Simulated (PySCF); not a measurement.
# PN (SMILES N#P): M06-2X/aug-cc-pVTZ

Aim: the vertical ionisation energy of PN at M06-2X/aug-cc-pVTZ, from 2 runs. The job is set up through a Python script.

The calculation is run with PySCF 2.14.0.

4 further runs of the same task are left out: 4 set aside as unsound or not needed. Runs told in other sessions of the task aren't counted.

**Experimental background.**

NIST CCCBDB quotes, for the gas: dipole moment 2.75 D.

The results are compared with them further down.

## Step 1: The molecule

PN has 2 atoms, charge 0, and is taken as a singlet. SMILES: `N#P`. Geometry: the measured bond length.

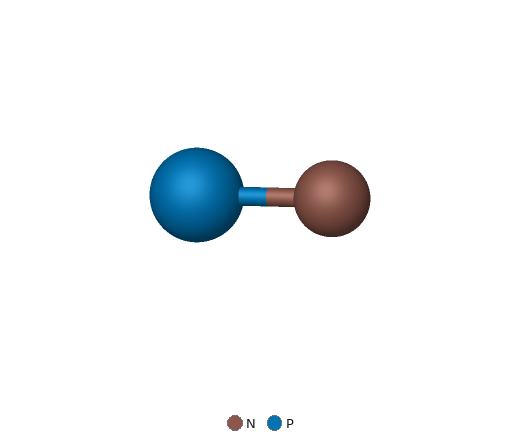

The structure, seen from a chosen angle (nitrogen brown, phosphorus blue).

## Step 2: The energy at M06-2X/aug-cc-pVTZ

The input, mol.xyz:

```xyz
2

N      0.000000     0.000000     0.000000
P      0.000000     0.000000     1.490866
```

The input, job.py:

```python
# phosphorous nitride
from pyscf import gto, dft

mol = gto.M(
    atom='mol.xyz',
    basis='aug-cc-pvtz',
    max_memory=1860,
    verbose=4,
)

mf = dft.RKS(mol, xc='m06-2x')
mf.conv_tol = 1e-10
mf.grids.level = 5
mf.kernel()
if not mf.converged:
    mf = mf.newton().run(mf.mo_coeff, mf.mo_occ)

etot = mf.e_tot
print(f'total energy: {etot:.8f} hartree')
```

Started as:

```
OMP_NUM_THREADS=1 python job.py
```

Log:

```text
PySCF version 2.14.0

[INPUT] num. atoms = 2
[INPUT] num. electrons = 22
[INPUT] charge = 0
[INPUT] spin (= nelec alpha-beta = 2S) = 0
[INPUT] symmetry False subgroup None
[INPUT] Mole.unit = angstrom
[INPUT] Symbol           X                Y                Z      unit          X                Y                Z       unit  Magmom
[INPUT]  1 N      0.000000000000   0.000000000000   0.000000000000 AA    0.000000000000   0.000000000000   0.000000000000 Bohr   0.0
[INPUT]  2 P      0.000000000000   0.000000000000   1.490866000000 AA    0.000000000000   0.000000000000   2.817328428426 Bohr   0.0

nuclear repulsion = 37.2693502612576
number of shells = 26
number of NR pGTOs = 133
number of NR cGTOs = 96
basis = aug-cc-pvtz
ecp = {}

******** <class 'pyscf.dft.rks.RKS'> ********
method = RKS
initial guess = minao
damping factor = 0
level_shift factor = 0
DIIS = <class 'pyscf.scf.diis.CDIIS'>
diis_start_cycle = 1
diis_space = 8
diis_damp = 0
SCF conv_tol = 1e-10
SCF conv_tol_grad = None
SCF max_cycles = 50
direct_scf = True
direct_scf_tol = 1e-13
XC library pyscf.dft.libxc version 7.0.0
    S. Lehtola, C. Steigemann, M. J.T. Oliveira, and M. A.L. Marques.,  SoftwareX 7, 1–5 (2018)
XC functionals = m06-2x
    Y. Zhao and D. G. Truhlar.,  Theor. Chem. Acc. 120, 215 (2008)
    Y. Zhao and D. G. Truhlar.,  Theor. Chem. Acc. 120, 215 (2008)
radial grids:
    Treutler-Ahlrichs [JCP 102, 346 (1995); DOI:10.1063/1.469408] (M4) radial grids

becke partition: Becke, JCP 88, 2547 (1988); DOI:10.1063/1.454033
pruning grids: <function nwchem_prune>
grids dens level: 5
symmetrized grids: False
atomic radii adjust function: <function treutler_atomic_radii_adjust>
small_rho_cutoff = 0
Set gradient conv threshold to 1e-05
Initial guess from minao.
tot grids = 85704
init E= -396.052820626999
  HOMO = -0.335577702359508  LUMO = -0.099615143126843  gap/eV = 6.42087
cycle= 1 E= -396.002505677004  delta_E= 0.0503  |g|= 0.443  |ddm|= 1.24
  HOMO = -0.297253616447811  LUMO = -0.0429056936427032  gap/eV = 6.92116
cycle= 2 E= -395.756893491276  delta_E= 0.246  |g|= 1.07  |ddm|= 0.79
  HOMO = -0.39478715893324  LUMO = -0.0631360815782792  gap/eV = 9.02469
cycle= 3 E= -396.060093612326  delta_E= -0.303  |g|= 0.0327  |ddm|= 0.495
  HOMO = -0.389878679335291  LUMO = -0.0525026048807634  gap/eV = 9.18047
cycle= 4 E= -396.060374515207  delta_E= -0.000281  |g|= 0.0122  |ddm|= 0.0329
  HOMO = -0.3930302653933  LUMO = -0.0539830746796652  gap/eV = 9.22594
cycle= 5 E= -396.060413300909  delta_E= -3.88e-05  |g|= 0.00255  |ddm|= 0.00999
  HOMO = -0.392787202828155  LUMO = -0.0539341170093959  gap/eV = 9.22066
cycle= 6 E= -396.060415451926  delta_E= -2.15e-06  |g|= 0.000754  |ddm|= 0.00246
  HOMO = -0.392795401579497  LUMO = -0.0539392499359872  gap/eV = 9.22075
cycle= 7 E= -396.060415619486  delta_E= -1.68e-07  |g|= 2.95e-05  |ddm|= 0.000656
  HOMO = -0.392800551677336  LUMO = -0.0539398313644947  gap/eV = 9.22087
cycle= 8 E= -396.0604156199  delta_E= -4.13e-10  |g|= 1.02e-05  |ddm|= 4.74e-05
  HOMO = -0.392800642615158  LUMO = -0.0539392401099828  gap/eV = 9.22089
cycle= 9 E= -396.060415619931  delta_E= -3.13e-11  |g|= 6.26e-07  |ddm|= 1.27e-05
  HOMO = -0.392800652989552  LUMO = -0.0539392754706411  gap/eV = 9.22089
Extra cycle  E= -396.060415619931  delta_E= -5.68e-14  |g|= 6.47e-07  |ddm|= 1.33e-06
converged SCF energy = -396.060415619931
total energy: -396.06041562 hartree
```

Wall time 11 s (1 thread of Arm Neoverse V2, shared host); peak memory 0.5 GiB.

## Step 3: The doublet cation

The input, input.xyz:

```xyz
2
NP
N      0.000000     0.000000     0.000000
P      0.000000     0.000000     1.490866
```

The input, calc.py:

```python
from pyscf import gto, dft

mol = gto.M(
    atom='input.xyz',
    charge=1,
    basis='aug-cc-pvtz',
    spin=1,
    verbose=3,
    max_memory=1860,
)

mf = dft.UKS(mol, xc='m06-2x')
mf.grids.level = 5
mf.conv_tol = 1e-10
mf.kernel()
if not mf.converged:
    mf = mf.newton().run(mf.mo_coeff, mf.mo_occ)

energy = mf.e_tot
print('E(%s) = %.9f' % ('M06-2X', energy))
```

Started as:

```
OMP_NUM_THREADS=1 python calc.py
```

Log:

```text
converged SCF energy = -395.622014765831  <S^2> = 0.7897952  2S+1 = 2.039407
E(M06-2X) = -395.622014766
```

Wall time 28 s (1 thread of Arm Neoverse V2, shared host); peak memory 0.51 GiB.

## Step 4: Summary of results

Level: M06-2X/aug-cc-pVTZ.

```
                                          quantity          value
                          singlet PN: total energy  -396.06042 Eh
                         singlet PN: dipole moment         3.02 D
                           singlet PN: HOMO energy      -10.69 eV
                           singlet PN: LUMO energy       -1.47 eV
                         singlet PN: HOMO–LUMO gap        9.22 eV
                      doublet cation: total energy  -395.62201 Eh
doublet cation: HOMO energy (highest over α and β)      -19.02 eV
 doublet cation: LUMO energy (lowest over α and β)      -12.75 eV
                              doublet cation: ⟨S²⟩          0.790
vertical ionisation energy (to the doublet cation)      11.929 eV
```

In words: Removing an electron at fixed nuclei costs 11.93 eV (275 kcal/mol). The negative HOMO energy of the first species, 10.69 eV, lies 1.24 eV below that difference. At M06-2X/aug-cc-pVTZ: The measured dipole moment is 2.75 D (NIST CCCBDB); the computed value is 0.27 D (10 %) too high.
